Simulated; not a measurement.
# An interface of Ti on Ta

This session takes Ta and sets out to strain Ti to the base's plane, then build the interface, and read its line-up and energy.

Program: an electronic-structure code. Level of theory: DFT PBEsol, scalar-relativistic, plane waves, PAW. These are calculated values, not measurements.

3 further runs of the same task are left out: 3 set aside as unsound or not needed.

## Step 1: Starting point

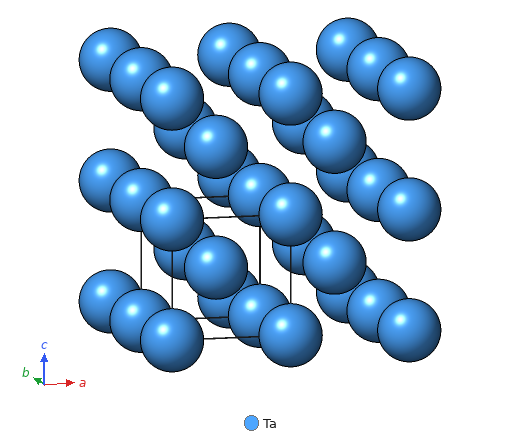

Start, viewed slightly off an axis; tantalum blue. 2×2×2 cells are drawn. Atoms on the faces are drawn again on the opposite ones. The cell drawn here is the conventional one.

Structure file:

```cif
data_structure
_symmetry_space_group_name_H-M 'P 1'
_symmetry_Int_Tables_number 1
_cell_length_a 2.8410
_cell_length_b 2.8410
_cell_length_c 2.8410
_cell_angle_alpha 109.471
_cell_angle_beta 109.471
_cell_angle_gamma 109.471
_cell_volume 17.65
loop_
_atom_site_label
_atom_site_type_symbol
_atom_site_fract_x
_atom_site_fract_y
_atom_site_fract_z
_atom_site_occupancy
Ta1 Ta 0.00000 0.00000 0.00000 1
```

This cell was relaxed beforehand with the same method: volume 17.65 Å³/atom, gap on the mesh none (metal).

## Step 2: The film's bulk: Ti

Relaxed beforehand at this level: -2473.7925 eV/atom, gap on the mesh none (metal).

```
Ti
1.0
    -1.60512   -1.60512   -1.60512
     1.60512    1.60512   -1.60512
     1.60512   -1.60512    1.60512
Ti
1
Direct
  0.00000 0.00000 0.00000
```

## Step 3: The bulk in the cell of the plane

File input.yaml:

```yaml
crystal:
  lattice:
    - [3.2805195245, 0.0, 0.0]
    - [0.0, 3.2805195245, 0.0]
    - [1.6402597623, -1.6402597623, 1.6402597623]
  atoms:
    - { symbol: Ta, position: [0.0, 0.0, 0.0] }
basis:
  ecutwfc: 420
kpoints:
  mp_grid: { grid: [11, 11, 21] }
hamiltonian:
  xc: pbesol
scf:
  occupations: { method: gaussian, width: 0.1 }
output:
  forces: true
  stress: true
  eigenvalues: true
```

Command:

```
$ dft run input.yaml --threads 2 --pin off --max-ram 6144MiB --backend cpu --events-out ev --progress --plain --runs-dir out
```

Standard output (excerpt; [...] marks lines left out):

```text
[...]
SCF converged after 6 iterations
Free energy (F): -9806.503624 eV
[...]
E sigma→0 (E₀):  -9806.500548 eV
Entropy (-TS):   -0.006153 eV (-6.153 meV/atom)
Fermi energy:    18.892779 eV
[...]
--- Forces (eV/Å), atoms counted from 1 ---
  atom   1  Ta     0.00000000     0.00000000     0.00000000
[...]
--- Stress (GPa, compression-positive) ---
        0.230375      -0.057225       0.044529
       -0.057225       0.230375      -0.044529
        0.044529      -0.044529       0.072925
  P = ⅓ Tr σ = 0.1779 GPa (1.779 kbar)
--- Band table (eV; the first three rows and the last of 696) ---
  k-point 0: bands = ["-48.0953", "-14.0110", "-14.0092", "-14.0079", "10.9152", "19.6159", "19.6182", "19.6188", "22.9592", "22.9613", "33.6163"]
[...]
```

Wall time 2.1 s (2 threads of Intel Xeon 6975P-C (Granite Rapids), shared host); peak memory 0.47 GiB.

Bulk reference and slab share their plane, in-plane mesh and smearing. Its energy with the smearing taken to zero: -9806.5005 eV/atom.

## Step 4: Ti strained to the base's plane

The (100) plane of Ti is fitted to the (100) plane of Ta, a strain of +2.2 % along x and +2.2 % along y; the third vector and the atoms relax.

File input.yaml:

```yaml
crystal:
  lattice:
    - [3.2805195245, 0.0, 0.0]
    - [0.0, 3.2805195245, 0.0]
    - [1.6402597623, -1.6402597623, 1.5639361294]
  atoms:
    - { symbol: Ti, position: [0.0, 0.0, 0.0] }
basis:
  ecutwfc: 420
kpoints:
  mp_grid: { grid: [11, 11, 22] }
hamiltonian:
  xc: pbesol
scf:
  occupations: { method: gaussian, width: 0.1 }
output:
  forces: true
  stress: true
  eigenvalues: true
relax:
  adjacent_minimum: "off"
  f_tol: 0.01
  max_steps: 50
  cell: { fix: [a, b, gamma], stress_tol: 0.1 }
```

Command:

```
$ dft run input.yaml --threads 2 --pin off --max-ram 6144MiB --backend cpu --events-out ev --progress --plain --runs-dir out
```

Standard output:

```text
Warning: RAYON_NUM_THREADS=2 ignored (pool sized by the plan → 2); use --threads N
Engine: dft, x86_64-unknown-linux-gnu
Pseudopotentials: kind: paw
Pseudopotential: Ti, paw, valence charge 12, recommended cutoff 420 eV (normal), Ti.paw
Functional definition: PBEsol
  exchange = pbesol_x
  correlation = pbesol_c
Crystal: 1 atoms, lattice volume = 16.831 Å³
Basis set: ecut = 420 eV, 321 PW (Γ), exchange–correlation on 48×48×40 points (8 copies of the dense FFT grid, shifted against one another)
Bands: 10, of which v1, the nominal top of the filled ones, is band 6 counted from 1 (5 counted from 0)
Symmetry: 16 space group operations
Space group: I4/mmm (ITA 139), of the structure as read, at distance tolerance 2.6e-5 Å
k-points: 252 of 2662
Non-local potential: Ti, projectors of the file, l = 0: 3, l = 1: 2, l = 2: 3, l = 3: 1
PAW form: soft (Blöchl's): semilocal exchange-correlation on the pseudo side does not see the compensation charge
PAW frozen core: Ti, regenerated for the run's functional, and the local potential with it (the file was generated under x = pbe(κ = 0.804, μ = 0.2195149727645171), c = pbe(β = 0.06672455060314922))
PAW one-centre angular grid: Ti, 590 points (default); XC on 64 Gauss nodes
Initial density: superposition of atomic densities (neutral atoms: chi_scale 0, normalization atom), corrected by the library's trained network
Initial wavefunctions: pseudopotential atomic-orbital guess
Functional: x = pbesol(κ = 0.804, μ = 0.12345679012345678), c = pbesol(β = 0.046)
SCF iter   1: F=—  HF=-2473.798952 eV  |F-HF|=—  |Δ(HF+E_count)|=         —  Δρ=5.10e-3  dr2=2.56e-3  ethr=1.77e-3  ⟨swp⟩=4.4  Hψ=13282  notcnv=0
preconditioner: auto → none  [metal: Δε(μ)=0.016 eV  Ē_g=4.296 eV  σ=0.100 eV  W_gap=0.09  n_scr=0 (ndim 8)  ℏωp=18.1 eV  f_vac=0.000  D(μ)=2.34/eV (n_scr^D=42)]
SCF iter   2: F=—  HF=-2473.797961 eV  |F-HF|=—  |Δ(HF+E_count)|=   9.91e-4  Δρ=1.45e-3  dr2=3.06e-4  ethr=2.13e-5  ⟨swp⟩=3.0  Hψ=6724  notcnv=0  defer=26
SCF iter   3: F=—  HF=-2473.797910 eV  |F-HF|=—  |Δ(HF+E_count)|=   5.11e-5  Δρ=7.90e-4  dr2=4.50e-5  ethr=2.55e-6  ⟨swp⟩=2.2  Hψ=3300  notcnv=0  defer=26
SCF iter   4: F=—  HF=-2473.797913 eV  |F-HF|=—  |Δ(HF+E_count)|=   2.93e-6  Δρ=1.67e-4  dr2=2.08e-6  ethr=3.75e-7  ⟨swp⟩=1.0  Hψ=2494  notcnv=0  defer=26
iter 5 did not close the SCF: its close was put off for the readings that it lacked (scf_convergence_deferred on its scf_iter line)
SCF iter   5: F=-2473.797913 eV  HF=-2473.797913 eV  |F-HF|=2.27e-9  |Δ(HF+E_count)|=   1.91e-7  Δρ=1.63e-5  dr2=1.93e-8  ethr=1.73e-8  ⟨swp⟩=1.0  Hψ=2494  notcnv=0  defer=26
SCF iter   6: F=-2473.797913 eV  HF=-2473.797913 eV  |F-HF|=1.86e-11  |Δ(HF+E_count)|=   3.04e-9  Δρ=9.35e-7  dr2=4.76e-11  ethr=1.61e-10  ⟨swp⟩=2.3  Hψ=7824  notcnv=0
SCF 1 converged in 6 iterations: F = -2473.797913 eV  dr2 = 4.76e-11
relax step   1: F+E_penalty+E_count = -2473.79791276 eV  Δ(F+E_penalty+E_count) = +0.000e0 eV  max|allowed force component| = 0.000e0 eV/Å  Δτ_max = 0.0000 Å  P = -1.869 GPa  Ω = 16.831 Å³  fix = [a, b, gamma]  reactions: a -1.348, b -1.348 GPa  (6 SCF iters, dr2 threshold 1.00e-7 eV, accepted)
Crystal: 1 atoms, lattice volume = 16.433 Å³
Initial density: handed on by an earlier stage of this run
Initial wavefunctions: those handed on with the density
iter 1 solved again at ethr=2.47e-6 eV; its pass at ethr=3.10e-3 eV (dr2=2.96e-4 eV) is discarded
SCF iter   1: F=—  HF=-2473.802636 eV  |F-HF|=—  |Δ(HF+E_count)|=         —  Δρ=1.92e-3  dr2=2.74e-4  ethr=2.47e-6  ⟨swp⟩=2.0  Hψ=18318  notcnv=0
preconditioner: auto → none  [metal: Δε(μ)=0.007 eV  Ē_g=4.383 eV  σ=0.100 eV  W_gap=0.04  n_scr=0 (ndim 8)  ℏωp=18.3 eV  f_vac=0.000  D(μ)=2.24/eV (n_scr^D=42)]
SCF iter   2: F=—  HF=-2473.802615 eV  |F-HF|=—  |Δ(HF+E_count)|=   2.10e-5  Δρ=9.09e-4  dr2=4.68e-5  ethr=2.28e-6  ⟨swp⟩=2.4  Hψ=3616  notcnv=0
SCF iter   3: F=—  HF=-2473.802619 eV  |F-HF|=—  |Δ(HF+E_count)|=   4.44e-6  Δρ=3.59e-4  dr2=7.27e-6  ethr=3.90e-7  ⟨swp⟩=2.8  Hψ=4000  notcnv=0
SCF iter   4: F=-2473.802621 eV  HF=-2473.802621 eV  |F-HF|=1.10e-8  |Δ(HF+E_count)|=   2.18e-6  Δρ=2.49e-5  dr2=7.13e-8  ethr=8.33e-10  ⟨swp⟩=3.2  Hψ=9731  notcnv=0
SCF 2 converged in 4 iterations: F = -2473.802621 eV  dr2 = 7.13e-8
relax step   2: F+E_penalty+E_count = -2473.80262144 eV  Δ(F+E_penalty+E_count) = -4.709e-3 eV  max|allowed force component| = 0.000e0 eV/Å  Δτ_max = 0.0000 Å  P = +0.857 GPa  Ω = 16.433 Å³  energy of the carried Pulay correction = +2.558e-5 eV  fix = [a, b, gamma]  reactions: a +1.679, b +1.679 GPa  (4 SCF iters, dr2 threshold 1.00e-7 eV, accepted)
Crystal: 1 atoms, lattice volume = 16.286 Å³
Basis set: ecut = 420 eV, 313 PW (Γ), exchange–correlation on 48×48×40 points (8 copies of the dense FFT grid, shifted against one another)
iter 1 solved again at ethr=2.50e-7 eV; its pass at ethr=3.10e-3 eV (dr2=3.00e-5 eV) is discarded
SCF iter   1: F=—  HF=-2473.802919 eV  |F-HF|=—  |Δ(HF+E_count)|=         —  Δρ=6.64e-4  dr2=2.93e-5  ethr=2.50e-7  ⟨swp⟩=2.0  Hψ=17711  notcnv=0
preconditioner: auto → none  [metal: Δε(μ)=0.005 eV  Ē_g=4.419 eV  σ=0.100 eV  W_gap=0.03  n_scr=0 (ndim 8)  ℏωp=18.4 eV  f_vac=0.000  D(μ)=2.16/eV (n_scr^D=34)]
SCF iter   2: F=—  HF=-2473.802920 eV  |F-HF|=—  |Δ(HF+E_count)|=   4.11e-7  Δρ=3.24e-4  dr2=5.72e-6  ethr=2.44e-7  ⟨swp⟩=2.2  Hψ=3344  notcnv=0
SCF iter   3: F=—  HF=-2473.802921 eV  |F-HF|=—  |Δ(HF+E_count)|=   1.65e-6  Δρ=1.15e-4  dr2=8.79e-7  ethr=4.77e-8  ⟨swp⟩=2.7  Hψ=3939  notcnv=0
SCF iter   4: F=-2473.802921 eV  HF=-2473.802921 eV  |F-HF|=1.47e-9  |Δ(HF+E_count)|=   1.77e-7  Δρ=8.11e-6  dr2=7.86e-9  ethr=8.33e-10  ⟨swp⟩=2.6  Hψ=9197  notcnv=0
SCF 3 converged in 4 iterations: F = -2473.802921 eV  dr2 = 7.86e-9
relax step   3: F+E_penalty+E_count = -2473.80292149 eV  Δ(F+E_penalty+E_count) = -3.001e-4 eV  max|allowed force component| = 0.000e0 eV/Å  Δτ_max = 0.0000 Å  P = +1.921 GPa  Ω = 16.286 Å³  energy of the carried Pulay correction = +3.520e-5 eV  fix = [a, b, gamma]  reactions: a +2.794, b +2.794 GPa  (4 SCF iters, dr2 threshold 1.00e-7 eV, accepted)
Crystal: 1 atoms, lattice volume = 16.311 Å³
iter 1 solved again at ethr=7.99e-9 eV; its pass at ethr=3.10e-3 eV (dr2=9.59e-7 eV) is discarded
SCF iter   1: F=—  HF=-2473.802934 eV  |F-HF|=—  |Δ(HF+E_count)|=         —  Δρ=1.11e-4  dr2=9.29e-7  ethr=7.99e-9  ⟨swp⟩=2.2  Hψ=16687  notcnv=0
preconditioner: auto → none  [metal: Δε(μ)=0.002 eV  Ē_g=4.410 eV  σ=0.100 eV  W_gap=0.01  n_scr=0 (ndim 8)  ℏωp=18.4 eV  f_vac=0.000  D(μ)=2.17/eV (n_scr^D=34)]
SCF iter   2: F=—  HF=-2473.802934 eV  |F-HF|=—  |Δ(HF+E_count)|=   5.55e-7  Δρ=5.33e-5  dr2=1.62e-7  ethr=7.74e-9  ⟨swp⟩=2.3  Hψ=3416  notcnv=0
SCF iter   3: F=-2473.802934 eV  HF=-2473.802934 eV  |F-HF|=4.13e-10  |Δ(HF+E_count)|=   2.31e-8  Δρ=2.02e-5  dr2=2.48e-8  ethr=6.54e-10  ⟨swp⟩=4.8  Hψ=11205  notcnv=0
SCF 4 converged in 3 iterations: F = -2473.802934 eV  dr2 = 2.48e-8
relax step   4: F+E_penalty+E_count = -2473.80293385 eV  Δ(F+E_penalty+E_count) = -1.236e-5 eV  max|allowed force component| = 0.000e0 eV/Å  Δτ_max = 0.0000 Å  P = +1.735 GPa  Ω = 16.311 Å³  energy of the carried Pulay correction = +3.353e-5 eV  fix = [a, b, gamma]  reactions: a +2.603, b +2.603 GPa  (3 SCF iters, dr2 threshold 7.85e-8 eV, accepted)
Initial wavefunctions: pseudopotential atomic-orbital guess (no wavefunctions were taken with the density)
iter 1 solved again at ethr=3.71e-8 eV; its pass at ethr=3.10e-3 eV (dr2=4.45e-6 eV) is discarded
SCF iter   1: F=—  HF=-2473.802895 eV  |F-HF|=—  |Δ(HF+E_count)|=         —  Δρ=3.44e-5  dr2=4.12e-8  ethr=3.71e-8  ⟨swp⟩=2.0  Hψ=18855  notcnv=0
SCF iter   2: F=—  HF=-2473.802895 eV  |F-HF|=—  |Δ(HF+E_count)|=   1.07e-7  Δρ=1.71e-5  dr2=1.09e-8  ethr=3.43e-10  ⟨swp⟩=2.3  Hψ=3896  notcnv=0
SCF iter   3: F=—  HF=-2473.802895 eV  |F-HF|=—  |Δ(HF+E_count)|=   7.10e-9  Δρ=6.42e-6  dr2=1.75e-9  ethr=9.09e-11  ⟨swp⟩=1.9  Hψ=3011  notcnv=0
SCF iter   4: F=-2473.802895 eV  HF=-2473.802895 eV  |F-HF|=9.09e-13  |Δ(HF+E_count)|=  8.38e-10  Δρ=3.00e-7  dr2=5.24e-12  ethr=1.00e-12  ⟨swp⟩=2.7  Hψ=9596  notcnv=0
SCF 5 converged in 4 iterations: F = -2473.802895 eV  dr2 = 5.24e-12
relax step   5: F+E_penalty+E_count = -2473.80289543 eV  Δ(F+E_penalty+E_count) = +3.842e-5 eV  max|allowed force component| = 0.000e0 eV/Å  Δτ_max = 0.0000 Å  P = +1.739 GPa  Ω = 16.311 Å³  fix = [a, b, gamma]  reactions: a +2.605, b +2.605 GPa  stress off target by 6.53e-3 GPa on what of the cell is left free  SCF on the basis re-selected at this cell (its energy is not comparable with the rows above)  (4 SCF iters)
basis re-selected at this cell: Δ(F+E_penalty+E_count) = +3.842e-5 eV, ΔP = +0.004 GPa vs the last step (what re-selecting the basis moved, of the pressure what is left beyond the Pulay correction that the steps carried, after the strain that the cell walked since its last selection, with what the two solves' SCF thresholds leave and, on support functions, any second-order correction that the steps lacked; it is no measure of the basis error at this ecutwfc). This SCF's stress stands 6.53e-3 GPa from its target on what of the cell is left free (relax.cell.stress_tol is 1.00e-1 GPa) and its largest allowed force component is 0.00e0 eV/Å (relax.f_tol is 1.00e-2 eV/Å): within both
SCF converged after 4 iterations
Free energy (F): -2473.802895 eV
Harris-Foulkes:  -2473.802895 eV  (|F-HF|=9.09e-13)
Internal energy: -2473.792030 eV  (E = F + TS)
E sigma→0 (E₀):  -2473.797463 eV
Entropy (-TS):   -0.010866 eV (-10.866 meV/atom)
Fermi energy:    14.023407 eV
--- Per-component energies (eV) ---
  E_band       = -144.156223
  E_kinetic    = 274.045408
  E_local      = -779.515928  (includes V_loc(G=0)·N_el)
  E_nonlocal   = 9.821444
  E_hartree    = 322.362425
  E_xc         = -97.118895
  E_vxc        = -122.068236  (∫ρ·V_xc dr)
  E_paw        = -1022.886871  (= ΣΔE_a)
  E_vpaw       = -171.163874  (= ΣTr[D̂ρ^β])
  E_aug_tail   = 0.000122  (compensation charges beyond the density's cutoff)
  E_ewald      = -1180.639118
  E_core_change = 0.139384  (= ΣΔE_core)
  E_smearing   = -0.010866  (= −TS)
  E_closure    = -0.000000  (closes the sum)
  Σ components = -2473.802895   (vs F -2473.802895, Δ=0.00e0)
--- Forces (eV/Å), atoms counted from 1 ---
  atom   1  Ti    -0.00000000    -0.00000000     0.00000000
  max |Σ_I F_I| component: 8.63e-32 eV/Å
--- Stress (GPa, compression-positive) ---
        2.605380      -0.000000      -0.000000
       -0.000000       2.605380       0.000000
       -0.000000       0.000000       0.006534
  P = ⅓ Tr σ = 1.7391 GPa (17.391 kbar)
--- Band table (eV; the first three rows and the last of 252) ---
  k-point 0: bands = ["-42.1429", "-18.0280", "-18.0274", "-18.0274", "7.9468", "14.6402", "15.2839", "15.2839", "16.5255", "17.2879"]
  k-point 1: bands = ["-42.1350", "-18.0593", "-18.0380", "-18.0380", "8.1141", "14.7067", "15.2325", "15.2325", "16.6191", "17.1502"]
  k-point 2: bands = ["-42.1126", "-18.1449", "-18.0695", "-18.0695", "8.5985", "14.9028", "15.1070", "15.1070", "16.7515", "16.8877"]
  k-point 251: bands = ["-41.9760", "-18.8649", "-18.2566", "-18.0184", "11.4536", "14.1063", "14.7879", "16.3841", "17.3444", "18.5705"]
--- Relaxed structure (4 steps of the walk, 4 accepted, 1 SCFs on fresh bases) ---
  F+E_penalty+E_count = -2473.80289543 eV   max|allowed force component| = 0.000e0 eV/Å   (the final SCF, on the basis selected at the relaxed cell)
  cell:  # Å, volume = 16.3112 Å³
    - [3.2805195245, 4.1912652133650495e-22, -5.244016002446894e-11]
    - [4.1912651400363464e-22, 3.2805195245, 5.2440159565743734e-11]
    - [1.640259762274228, -1.640259762274228, 1.5156542793187324]
  atoms:
    - { symbol: Ti, position: [0.0, 0.0, 0.0] }
```

Wall time 3.8 s (2 threads of Intel Xeon 6975P-C (Granite Rapids), shared host); peak memory 0.41 GiB.

Step by step:

```
step  energy from step 1 (eV/cell)  largest force component (eV/Å)  pressure (GPa)  volume (Å³)
   1                        0.0000                          0.0000           -1.87        16.83
   2                       -0.0047                          0.0000            0.86        16.43
   3                       -0.0050                          0.0000            1.92        16.29
   4                       -0.0050                          0.0000            1.74        16.31
   5                       -0.0050                          0.0000            1.74        16.31
```

Step 1 is the start. Step 5 repeats the geometry before it on a plane-wave basis chosen anew for that cell, so its energy need not be comparable with the rows above.

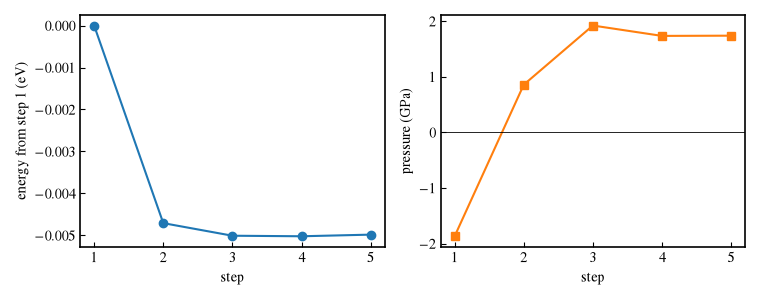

Energy and pressure along the relaxation.

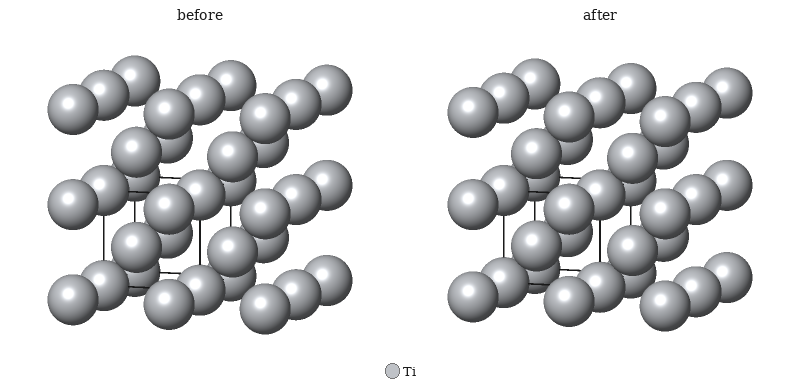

The structure before (left) and after (right) the relaxation, drawn at the same scale. The change is too small to see at this scale.

Lengths and angles in the start's conventional setting:

|  | before | after | change |
| --- | --- | --- | --- |
| a (Å) | 3.281 | 3.281 | 0.0 % |
| b (Å) | 3.281 | 3.281 | 0.0 % |
| c (Å) | 3.128 | 3.031 | -3.1 % |
| volume (Å³/atom) | 16.83 | 16.31 | -3.1 % |
| shortest distance (Å) | 2.798 | 2.771 | -1.0 % |
| space group (0.01 Å) | I4/mmm | I4/mmm | same |

Forces and stress were held to the start's 16 operations: a distortion of lower symmetry was not tested.

## Step 5: Changing settings: lower_state_search standard

File input.yaml:

```yaml
crystal:
  lattice:
    - [3.2805195245, 0.0, -1.0e-10]
    - [0.0, 3.2805195245, 1.0e-10]
    - [1.6402597623, -1.6402597623, 1.5156542793]
  atoms:
    - { symbol: Ti, position: [0.0, 0.0, 0.0] }
basis:
  ecutwfc: 420
kpoints:
  mp_grid: { grid: [11, 11, 22] }
hamiltonian:
  xc: pbesol
scf:
  occupations: { method: gaussian, width: 0.1 }
  lower_state_search: standard
output:
  forces: true
  eigenvalues: true
  stress: true
```

Command:

```
$ dft run input.yaml --threads 2 --pin off --max-ram 6144MiB --backend cpu --events-out ev --progress --plain --runs-dir out
```

Standard output (excerpt; [...] marks lines left out):

```text
Warning: RAYON_NUM_THREADS=2 ignored (pool sized by the plan → 2); use --threads N
[...]
[... 3 set-up lines as earlier in the session ...]
[...]
Crystal: 1 atoms, lattice volume = 16.311 Å³
Basis set: ecut = 420 eV, 313 PW (Γ), exchange–correlation on 48×48×40 points (8 copies of the dense FFT grid, shifted against one another)
[...]
Fermi energy:    14.023407 eV
[...]
--- Forces (eV/Å), atoms counted from 1 ---
  atom   1  Ti     0.00000000    -0.00000000     0.00000000
[...]
--- Stress (GPa, compression-positive) ---
        2.605377       0.000000      -0.000000
        0.000000       2.605377       0.000000
       -0.000000       0.000000       0.006533
  P = ⅓ Tr σ = 1.7391 GPa (17.391 kbar)
--- Band table (eV; the first three rows and the last of 252) ---
  k-point 0: bands = ["-42.1429", "-18.0280", "-18.0274", "-18.0274", "7.9468", "14.6402", "15.2839", "15.2839", "16.5255", "17.2879"]
[...]
```

Run time: 0.74 s. Hardware: 2 threads of Intel Xeon 6975P-C (Granite Rapids), shared host; peak memory 0.39 GiB.

```
    run     ending  energy change  pressure (GPa)  gap (eV)  force (eV/Å)  cycles    time
 step 4  converged              0             1.7      0.00          0.00       -   3.8 s
variant  converged   0.0 meV/atom             1.7      0.00          0.00       6  0.74 s
```

The changed input (search for lower states) leaves the energy the same to the digits printed.

The pressure that remains comes from the held plane.

## Step 6: Single point of the strained film

File input.yaml:

```yaml
crystal:
  lattice:
    - [3.2805195245, 0.0, -1.0e-10]
    - [0.0, 3.2805195245, 1.0e-10]
    - [1.6402597623, -1.6402597623, 1.5156542793]
  atoms:
    - { symbol: Ti, position: [0.0, 0.0, 0.0] }
basis:
  ecutwfc: 420
kpoints:
  mp_grid: { grid: [11, 11, 22] }
hamiltonian:
  xc: pbesol
scf:
  occupations: { method: gaussian, width: 0.1 }
output:
  forces: true
  stress: true
  eigenvalues: true
```

Command:

```
$ dft run input.yaml --threads 2 --pin off --max-ram 6144MiB --backend cpu --events-out ev --progress --plain --runs-dir out
```

Standard output (excerpt; [...] marks lines left out):

```text
[...]
SCF converged after 6 iterations
Free energy (F): -2473.802895 eV
[...]
E sigma→0 (E₀):  -2473.797463 eV
Entropy (-TS):   -0.010866 eV (-10.866 meV/atom)
Fermi energy:    14.023407 eV
[...]
--- Forces (eV/Å), atoms counted from 1 ---
  atom   1  Ti     0.00000000    -0.00000000     0.00000000
[...]
--- Stress (GPa, compression-positive) ---
        2.605377       0.000000      -0.000000
        0.000000       2.605377       0.000000
       -0.000000       0.000000       0.006533
  P = ⅓ Tr σ = 1.7391 GPa (17.391 kbar)
--- Band table (eV; the first three rows and the last of 252) ---
  k-point 0: bands = ["-42.1429", "-18.0280", "-18.0274", "-18.0274", "7.9468", "14.6402", "15.2839", "15.2839", "16.5255", "17.2879"]
[...]
```

It took 0.79 s on 2 threads of Intel Xeon 6975P-C (Granite Rapids), shared host; peak memory 0.39 GiB.

[end of part 1 of 3]
